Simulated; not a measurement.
# Si_O in Al2O3 (R-3c): charge-transition levels and formation energies, part 2 of 2

Charge states of Si_O in Al2O3 (R-3c), set against the band edges. Model: a cell of 80 host atoms with 1 O taken out and 1 Si put in.

Place-levels on PBEsol runs: charge-transition levels and formation energies with image-charge correction and potential alignment at the atomic sites; PAW set soft_1.

So far: Set-up; What was run first; place-levels, PBEsol.

## Step 3: place-levels, PBEsol (continued)

Levels between the charges placed, in eV above the valence top:

```tsv
	gap (eV)	(+1/0)	(0/−1)	(−1/−2)
PBEsol	6.04	3.78	4.40	5.26
```

Corrections by state:

```tsv
charge	moment (μB)	image terms and alignment (eV)	band filling (eV)	ε used	over the lowest of its charge, as the program ranks them, band filling apart (eV)
+1	1.0	0.306	-	principal values (9.66, 9.66, 11.75)	0.000
0	0.0	0.000	-	-	0.000
−1	1.0	0.097	-	principal values (9.66, 9.66, 11.75)	0.000
−2	0.0	0.608	-	principal values (9.66, 9.66, 11.75)	0.000
+1	3.0	0.347	-	principal values (9.66, 9.66, 11.75)	1.258
0	2.0	0.000	-	-	0.321
```

The charged structures listed were also run neutral, and place-levels reads from each pair, by the potential or the spins, how wide the charge is by which they differ; that can be the carrier of either run.

```tsv
charge	rms radius (Å)	spread where it is widest against the cell (Å)	wide from (Å)	reading
+1	2.0	1.28	1.36	narrow
−1	1.6	0.98	1.36	narrow
−2	1.7	1.04	1.36	narrow
```

The neutral runs of these pairs need not share the spin of the lowest neutral state, and very wide values only mean spread over the cell.

From the program's caveats on the states, each cut to its opening words:

- charge +1 (1 μB): its alignment with the host at atomic sites is doubtful: the mean over the far sites moves by +0.0520 eV from their farther parts to their nearer, more than [...]
- charge +1 (1 μB): its displacements don't fall off away from the defect: farther atoms stand 0.035 Å off the host's places
- charge 0: its displacements don't fall off away from the defect: farther atoms stand 0.023 Å off the host's places
- charge −2: it parts from the run that its charge is read beside by 2 carriers, of which the mean alone is read, by its potential at epsilon [3.29, 3.29, 3.26], taken for [...]
- charge −2: its displacements don't fall off away from the defect: farther atoms stand 0.03 Å off the host's places
- charge +1 (3 μB): it parts from the run at its places by a charge that spreads by about 1.4 Å along one vector (1.4 Å or more is wide), by its potential at epsilon [3.29, 3.29, [...]
- charge +1 (3 μB): its displacements don't fall off away from the defect: farther atoms stand 0.017 Å off the host's places

The host's formation energy from the elements is -3.093 eV per atom; it sets how far the chemical potentials can move.

Limit set by the element alone; other compounds of these elements are not counted. Chemical potentials from the elements' reference states: Al 0.00 eV, O -5.15 eV, Si 0.00 eV. Formation energy by charge state (Al-rich; gap 6.04 eV):

```tsv
charge	at valence top (eV)	at conduction bottom (eV)	correction included (eV)
+1	5.08	11.12	0.31
0	8.86	8.86	0.00
−1	13.26	7.22	0.10
−2	18.52	6.45	0.61
```

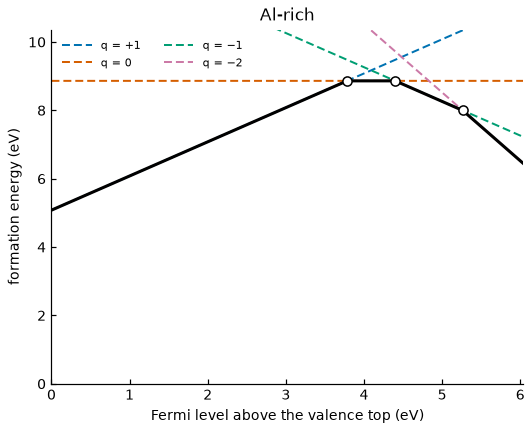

Formation energy against Fermi level; the thick line follows the lowest charge state and circles mark the transition levels.

Limit set by the element alone; other compounds of these elements are not counted. Chemical potentials from the elements' reference states: O 0.00 eV, Al -7.73 eV, Si 0.00 eV. Formation energy by charge state (O-rich; gap 6.04 eV):

```tsv
charge	at valence top (eV)	at conduction bottom (eV)	correction included (eV)
+1	10.24	16.27	0.31
0	14.02	14.02	0.00
−1	18.42	12.38	0.10
−2	23.68	11.60	0.61
```

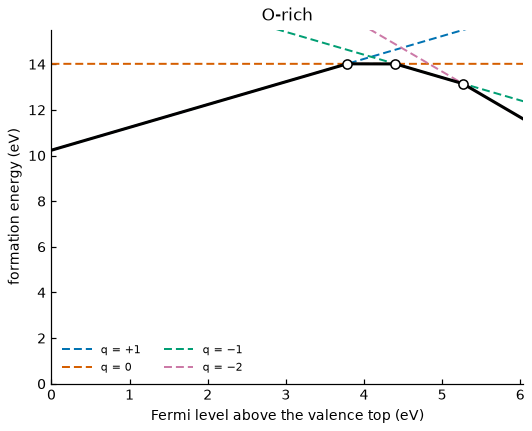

Formation energy against Fermi level; the thick line follows the lowest charge state and circles mark the transition levels.

## Step 4: The same at the relaxations' own k-points

The relaxations' own energies give the levels at their sampling, for comparison.

Input file levels.relax_mesh.yaml:

```yaml
host:
  run: host.relax.run
states: [qm2.relax.run, qm1_M1.relax.run, q0.relax.run, q0_M2.relax.run, qp1_M1.relax.run, qp1_M3.relax.run]
chemical_potentials:
  O:
    energy: -558.291301
    dataset: <sha256 of the dataset>
  Si:
    energy: -621.49341
    dataset: <sha256 of the dataset>
```

Started as:

```
$ dft place-levels levels.relax_mesh.yaml -- --threads 4 --pin off --max-ram 7536MiB
```

The program printed:

```text
(+1/0) 3.813 eV above the valence edge, 2.223 eV under the conduction edge
(0/-1) 4.407 eV above the valence edge, 1.629 eV under the conduction edge
(-1/-2) 5.265 eV above the valence edge, 0.772 eV under the conduction edge
formation energy of charge +1: +10.217 eV with the Fermi level at the valence edge
formation energy of charge 0: +14.030 eV with the Fermi level at the valence edge
formation energy of charge -1: +18.438 eV with the Fermi level at the valence edge
formation energy of charge -2: +23.702 eV with the Fermi level at the valence edge
  edges by pbesol, gap 6.036 eV; the host is sampled to repeats of 9.55 Å
[... the lines on each state left out ...]
```

It took 0.13 s on 4 threads of Intel Xeon Gold 6455B (Sapphire Rapids), shared host.

Levels between neighbouring charges, in eV above the valence top:

```tsv
	gap (eV)	(+1/0)	(0/−1)	(−1/−2)
one point at (¼, ¼, ¼)	6.04	3.81	4.41	5.26
a 2×2×2 shifted mesh	6.04	3.78	4.40	5.26
```

Going from one point at (¼, ¼, ¼) to a 2×2×2 shifted mesh moves the levels that carry no band-filling term by up to 0.03 eV and formation energies against the elements by up to 0.02 eV.

## Step 5: Results

| Quantity | Value |
| --- | --- |
| gap of the host | 6.04 eV (PBEsol) |
| level (plus 1/0) | 3.78 eV above the valence top |
| level (0/minus 1) | 4.40 eV above the valence top |
| level (minus 1/minus 2) | 5.26 eV above the valence top |
| lowest of the charges placed, just above the valence top (0.02 eV) | +1 |
| lowest of the charges placed, just below the conduction bottom (0.02 eV) | −2 |
| lowest formation energy at mid-gap of the charges run, Al-rich | 8.10 eV |
| lowest formation energy at mid-gap of the charges run, O-rich | 13.25 eV |

What this shows: Of the charges placed (−2, −1, 0 and +1), the lowest changes at 3.78 eV (+1/0), 4.40 eV (0/−1) and 5.26 eV (−1/−2) above the valence top, in a gap of 6.04 eV. Charges above +1 and below −2 were not placed, so these runs say nothing of levels that involve them. States placed: +1 at 1 μB and 3 μB; 0 at 0 μB and 2 μB; −1 at 1 μB; −2 at 0 μB. Other spin states or structures, where not listed, weren't placed. Si is taken at its element; compounds, which aren't counted here, bound the chemical potentials and would shift these formation energies. Going from one point at (¼, ¼, ¼) to a 2×2×2 shifted mesh moves the levels that carry no band-filling term by up to 0.03 eV and formation energies against the elements by up to 0.02 eV. The program doubts the alignment of potentials for at least one state, a sign that the cell is small. Limits: PBEsol makes the gap too small and tends to spread out bound carriers; where a gas molecule sets a chemical potential or the host's formation energy, its binding is uncorrected.

Comparison with the measured values:

| quantity | measured | PBEsol |
| --- | --- | --- |
| band gap (least gap of the host; the measured gap is an optical one, which needn't be the least gap) (eV) | 8.7 | 6.04 (-2.66 eV) |

Measured values from pmc:5906618 (2018).

**Verdict.** The band gap is off by -2.66 eV: a clear miss. Local and semilocal functionals usually give gaps below the measured ones. An optical gap can lie under the band gap by the exciton's binding. Zero-point and thermal motion shift the measured gap.

[Logs are printed without paths, hosts, clocks, repeated set-up lines and the standing remarks that a program may print on its own settings, such as how far it seeks lower states.]

[Hosts, paths, dates, database ids (printed as entryN), source tags and the programs' standing remarks are cut or masked in the printed files.]

[Where a table of states has a column of steps, it counts the stored structures, which are thinned; the runs took as many ionic steps or more.]

[A defect's name tells the site on which it was built; relaxed atoms can leave that site.]

[For some hosts the program warned that the k-mesh of the response run may be too coarse for force constants and the static dielectric constant; such warnings are not shown here.]
